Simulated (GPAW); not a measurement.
# Band structure of SnO

A single layer of SnO with a square cell, 2.3 Å from its lowest to its highest nuclei, with a = 3.799 Å in the plane. The plot shows bands taken from an LDA calculation by GPAW (a plane-wave cutoff of 600 eV). Dots are the computed points. Zero is the top of the valence band.

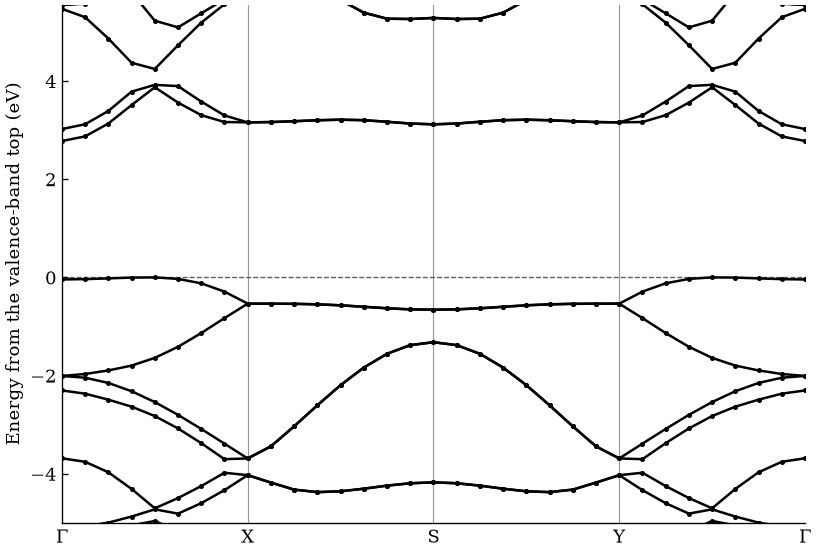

On the lines shown, the highest filled state is between Γ and X (about 50 % of the way from Γ), the lowest empty one at Γ. That makes an indirect gap of 2.78 eV. Vertical transitions start at 2.82 eV, at Γ. Gaps from LDA tend to fall short of measured ones, often by a third or more. Spin–orbit coupling is left out.

```
point  highest filled (eV)  lowest empty (eV)  difference (eV)
    Γ                −0.04               2.78             2.82
    X                −0.54               3.16             3.69
    S                −0.66               3.12             3.78
    Y                −0.54               3.16             3.69
```

Wall times in the study that this comes from, which may hold more runs than are used here (GPAW, LDA, SnO, 4 atoms, cutoff 600 eV), all on 4 MPI ranks of Arm Neoverse V1, shared host:

| run | k-mesh | wall time |
| --- | --- | --- |
| SCF | 10×10×1 | 26 s |
| bands | – | 30 s |

Each time is that of one step. Some steps read the files of earlier runs, which need not all be listed here.
